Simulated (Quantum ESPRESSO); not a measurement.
# Atomic motion in the optical modes of Li₂O

Li₂O, cubic, space group Fm3̄m (No. 225). Drawn are two of the zone-centre modes. The arrows give direction and relative size of each atom's displacement. Modes computed with LDA in Quantum ESPRESSO (a plane-wave cutoff of 748 eV and 8 × 8 × 8 k-points), at the computed lattice constants.

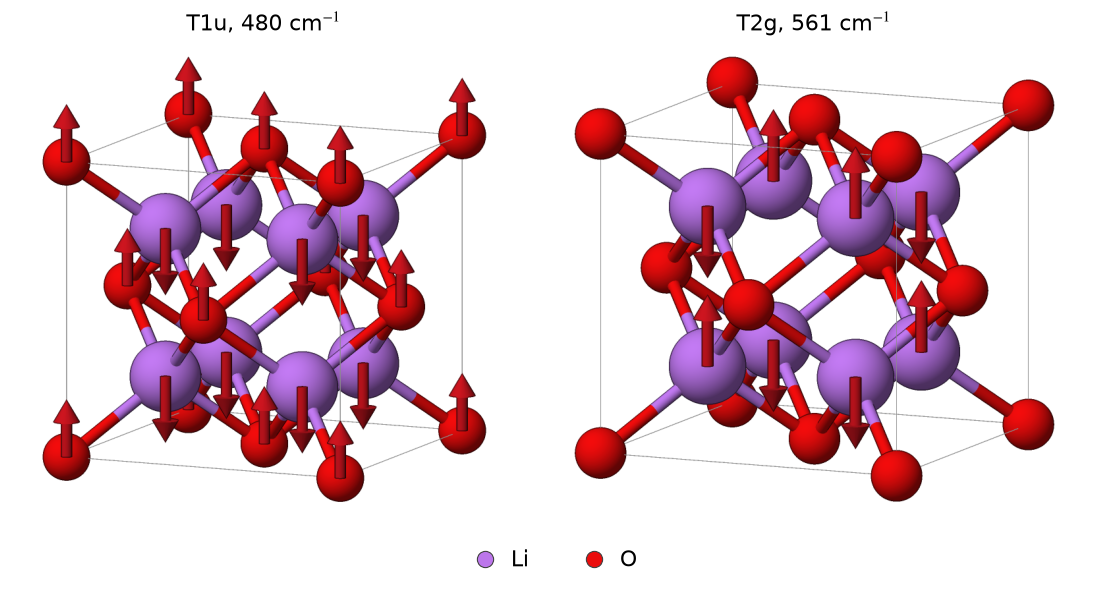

The T1u mode at 480 cm⁻¹ is threefold, so the motion can also point elsewhere; in it Li has 54 % of the kinetic energy. It absorbs infrared light. The T2g mode at 561 cm⁻¹ is threefold, so the motion can also point elsewhere; in it the O atom stays at rest and the Li atoms move. It absorbs no infrared light. The electric field that a polar vibration sets up near the zone centre splits off a longitudinal mode at a higher frequency, which isn't drawn here.

Measured cost of this study's runs, whether or not they are used above (LDA, Li2O, 3 atoms, k-mesh 8×8×8, cutoff 55 Ry), on shared hosts:

| program | run | hardware | wall time |
| --- | --- | --- | --- |
| Quantum ESPRESSO's pw.x | SCF | 4 MPI ranks of Intel Xeon at 2.60GHz (Ice Lake) | 3.2 s |
| Quantum ESPRESSO's ph.x | phonons by linear response | 4 MPI ranks of Intel Xeon at 2.60GHz (Ice Lake) | 38 s |
| Quantum ESPRESSO's dynmat.x | zone-centre modes, IR and Raman | 1 thread of Intel Xeon at 2.60GHz (Ice Lake) | 0.61 s |

Each time is that of one step. Some steps read the files of earlier runs, which need not all be listed here.

[This study's Quantum ESPRESSO runs used version 7.5.]
